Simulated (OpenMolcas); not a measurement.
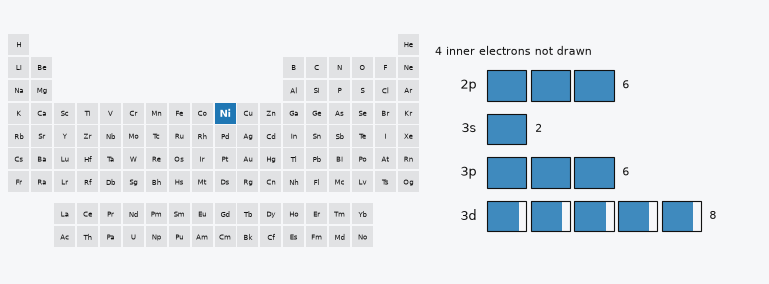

*Left, the place of nickel in the periodic table; right, the outer shells of the leading configuration of the lowest level: a box for each of the 2l + 1 orbitals, shaded by the share of the shell that is filled, with the electron count at the right.*

**Multiconfigurational calculation for Ni²⁺**

Ni²⁺, among 6 point charges of −1 e at 1.99 Å, tetragonal octahedron (D4h), axial distortion 1.07, whose field is part of the energies. Computed at this level: state-averaged SS-CASPT2, IPEA shift 0.25, imaginary shift 0.1 hartree, closed shells 3s 3p correlated, active space 8 electrons in the shell 3d, basis ANO-RCC-VTZP, DKH2 scalar Hamiltonian, spin-orbit coupling by RASSI with atomic mean-field integrals (OpenMolcas).

## The input
```
&GATEWAY
Coord
1

Ni 0.0 0.0 0.0
Basis=ANO-RCC-VTZP
Group=XYZ
NoMove
AngMom=0.0 0.0 0.0
AMFI
XField
3 Angstrom 0
1.990000 0.000000 0.000000 -1.000000
0.000000 1.990000 0.000000 -1.000000
0.000000 0.000000 2.129300 -1.000000
&SEWARD
&RASSCF
FileOrb=start.orb
Symmetry=1
Spin=3
nActEl=8 0 0
Inactive=3 6
Ras2=5 0
CIRoot=10 10 1
SDav=10
CIMx=300
Iter=120 100
PrWF=0.3
OrbListing=Nothing
MaxOrb=0
>>> COPY $Project.JobIph JOB001
&RASSCF
FileOrb=start.orb
Symmetry=1
Spin=1
nActEl=8 0 0
Inactive=3 6
Ras2=5 0
CIRoot=15 15 1
SDav=15
CIMx=300
Iter=120 100
PrWF=0.3
OrbListing=Nothing
MaxOrb=0
>>> COPY $Project.JobIph JOB002
&RASSI
NrOfJobIphs=2 10 15
1 2 3 4 5 6 7 8 9 10
1 2 3 4 5 6 7 8 9 10 11 12 13 14 15
IphNames
JOB001
JOB002
EJob
SpinOrbit
DIPRint=1.0
SOCoupling=1000.0
Subsets=2
Property=9
'ANGMOM' 1 'ANGMOM' 2 'ANGMOM' 3 'MLTPL  1' 1 'MLTPL  1' 2 'MLTPL  1' 3
'AMFI' 1 'AMFI' 2 'AMFI' 3
SOProperty=3
'ANGMOM' 1 'ANGMOM' 2 'ANGMOM' 3
>>> COPY JOB001 $Project.JobIph
&CASPT2
Multistate=10 1 2 3 4 5 6 7 8 9 10
NoMult
Frozen=2 3
IPEA=0.25
Imaginary=0.1
MaxIter=60
WThr=0.0 0.3 0.05
PrWF=0.5
NoMix
>>> COPY JOB002 $Project.JobIph
&CASPT2
Multistate=15 1 2 3 4 5 6 7 8 9 10 11 12 13 14 15
NoMult
Frozen=2 3
IPEA=0.25
Imaginary=0.1
MaxIter=60
WThr=0.0 0.3 0.05
PrWF=0.5
NoMix
```

The file start.orb holds starting orbitals from an earlier step. A driver script formed the levels outside the program, from RASSI's spin-orbit matrix and the CASPT2 energies (for multi-state variants, the effective Hamiltonian), averaged over the components of each term or state. The log and the time are those of the CASPT2 step.

Run as:
```bash
OMP_NUM_THREADS=1 MOLCAS_MEM=1689 MOLCAS_PROJECT=a pymolcas a.inp > a.log  # once for each step of the input, in one work folder
```

## Log (extracts)
```
--- CASPT2 ---
Orbital specifications:
      -----------------------

      Symmetry species                           1   2
                                                ag  au
      Frozen orbitals                            2   3
      Inactive orbitals                          1   3
      Active orbitals                            5   0
      Secondary orbitals                        22  23
      Deleted orbitals                           0   0
      Number of basis functions                 30  29
Type of calculation                        SS-CASPT2
      Fock operator                              state-specific
      IPEA shift                                 0.25
      Real shift                                 0.00
      Imaginary shift                            0.10
      The input orbitals will be transformed to quasi-canonical
Reference energy:       -1521.3452776232
      E2 (Non-variational):      -0.6297941429
      Shift correction:          -0.0001173964
      E2 (Variational):          -0.6299115393
      Total energy:           -1521.9751891624
      Residual norm:              0.0000001279
      Reference weight:           0.93498
      Contributions to the CASPT2 correlation energy
      Active & Virtual Only:         -0.2696679465
      One Inactive Excited:          -0.2729879723
      Two Inactive Excited:          -0.0871382241
Reference energy:       -1521.3381100266
      E2 (Non-variational):      -0.6290397255
      Shift correction:          -0.0001175769
      E2 (Variational):          -0.6291573024
      Total energy:           -1521.9672673290
      Residual norm:              0.0000001423
      Reference weight:           0.93512
      Contributions to the CASPT2 correlation energy
      Active & Virtual Only:         -0.2692053661
      One Inactive Excited:          -0.2727081787
      Two Inactive Excited:          -0.0871261806
::    CASPT2 Root  1     Total energy:  -1521.97518916
::    CASPT2 Root  2     Total energy:  -1521.96726733
::    CASPT2 Root  3     Total energy:  -1521.96726732
::    CASPT2 Root  4     Total energy:  -1521.96510231
::    CASPT2 Root  5     Total energy:  -1521.95948153
::    CASPT2 Root  6     Total energy:  -1521.95948154
::    CASPT2 Root  7     Total energy:  -1521.96165235
::    CASPT2 Root  8     Total energy:  -1521.89761747
::    CASPT2 Root  9     Total energy:  -1521.89311200
::    CASPT2 Root 10     Total energy:  -1521.89311200
--- CASPT2 ---
Orbital specifications:
      -----------------------

      Symmetry species                           1   2
                                                ag  au
      Frozen orbitals                            2   3
      Inactive orbitals                          1   3
      Active orbitals                            5   0
      Secondary orbitals                        22  23
      Deleted orbitals                           0   0
      Number of basis functions                 30  29
Type of calculation                        SS-CASPT2
      Fock operator                              state-specific
      IPEA shift                                 0.25
      Real shift                                 0.00
      Imaginary shift                            0.10
      The input orbitals will be transformed to quasi-canonical
Reference energy:       -1521.2656602488
      E2 (Non-variational):      -0.6486679403
      Shift correction:          -0.0001260621
      E2 (Variational):          -0.6487940024
      Total energy:           -1521.9144542512
      Residual norm:              0.0000000677
      Reference weight:           0.93144
      Contributions to the CASPT2 correlation energy
      Active & Virtual Only:         -0.2798273268
      One Inactive Excited:          -0.2740585100
      Two Inactive Excited:          -0.0947821036
Reference energy:       -1521.2642340778
      E2 (Non-variational):      -0.6480891344
      Shift correction:          -0.0001246958
      E2 (Variational):          -0.6482138302
      Total energy:           -1521.9124479080
      Residual norm:              0.0000000653
      Reference weight:           0.93165
      Contributions to the CASPT2 correlation energy
      Active & Virtual Only:         -0.2795434689
      One Inactive Excited:          -0.2738381929
      Two Inactive Excited:          -0.0947074726
::    CASPT2 Root  1     Total energy:  -1521.91445425
::    CASPT2 Root  2     Total energy:  -1521.91244791
::    CASPT2 Root  3     Total energy:  -1521.90926519
::    CASPT2 Root  4     Total energy:  -1521.90926520
::    CASPT2 Root  5     Total energy:  -1521.90626248
::    CASPT2 Root  6     Total energy:  -1521.86921469
::    CASPT2 Root  7     Total energy:  -1521.86982094
::    CASPT2 Root  8     Total energy:  -1521.86657985
::    CASPT2 Root  9     Total energy:  -1521.86657983
::    CASPT2 Root 10     Total energy:  -1521.86393644
::    CASPT2 Root 11     Total energy:  -1521.86469455
::    CASPT2 Root 12     Total energy:  -1521.86022633
::    CASPT2 Root 13     Total energy:  -1521.86022635
::    CASPT2 Root 14     Total energy:  -1521.86216172
::    CASPT2 Root 15     Total energy:  -1521.73021208
```

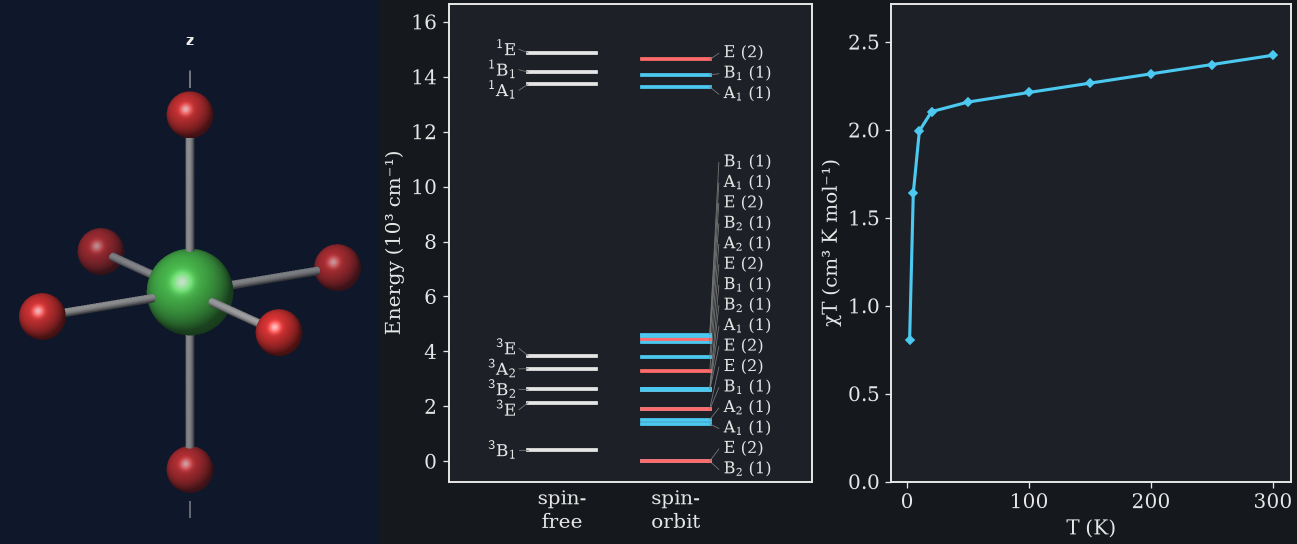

*Ni²⁺ (3d⁸) among 6 point charges of −1 e at 1.99 Å, arranged as: tetragonal octahedron (D4h), axial distortion 1.07, with its levels and susceptibility. Labels give the representation in O, Td, D4 or D3 as the site allows (double group for half-integer spin) where it could be assigned and, in brackets, the degeneracy; spin-free states, where drawn, share the zero of the spin-orbit levels. Powder susceptibility by Van Vleck's formula.*

The ground level is B₂, non-degenerate, 100 % from states of spin multiplicity 3. The next level lies at 7.5 cm⁻¹ (E). The lowest spin-free state is ³B₁, from the free-ion F term; of the same spin there follow at 1,740 cm⁻¹ (³E), 2,210 cm⁻¹ (³B₂) and 2,970 cm⁻¹ (³A₂) above it. χT is 0.808 cm³ K mol⁻¹ at 2 K and 2.42 at 300 K, an effective moment of 4.40 μB.

## Key numbers

- outcome: converged
- energy of the lowest spin-free term: −1521.97519 hartree
- energy of the lowest spin-orbit level: −1521.97701 hartree
- CASPT2 correlation energy: −0.6299 hartree
- largest spread among components of a term: 0.0 cm⁻¹
- lowest reference weight: 0.926
- hardware: 1 thread of Arm Neoverse V1, 24 GiB of memory available, shared host
- wall time: 3.2 s

## Notes

To bear in mind: point charges lack covalency, field too small at true ligand charges.
